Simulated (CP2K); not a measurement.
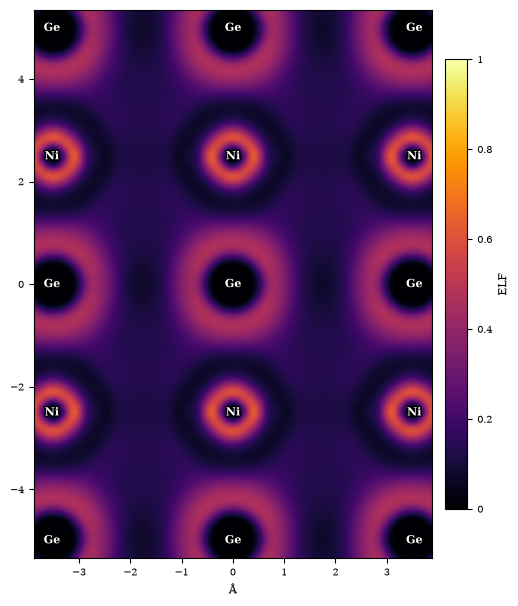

*Ni3Ge. ELF of the up spins on the (101) plane of the conventional cell.*

Space group Pm-3m; a structure from a database of computed crystals, not necessarily the ambient phase; computed pressure about 2 GPa in this cell; spin-polarised, but the moments vanished.

These are results of Kohn-Sham DFT of a periodic cell, PBEsol, GTH-PBE with UZH-TZVP basis (short-range sets on d metals) (CP2K), not measurements.

**Interpret the plot.**

The plane passes through Ge and Ni nuclei.
Ni–Ge (2.50 Å): the ELF is about 0.20 at the midpoint.
The features right at Ni lie inside the core regions, where the map follows smoothed inner orbitals and isn't to be read closely.

Run time: the PBEsol single point behind this (4 atoms in its input) took 88 s on 3 MPI ranks of Arm Neoverse V2. Launch command: `OMP_NUM_THREADS=1 mpirun -n 3 cp2k.psmp -i ni3ge_scf.inp -o ni3ge_scf.out`. The host was shared with other jobs.
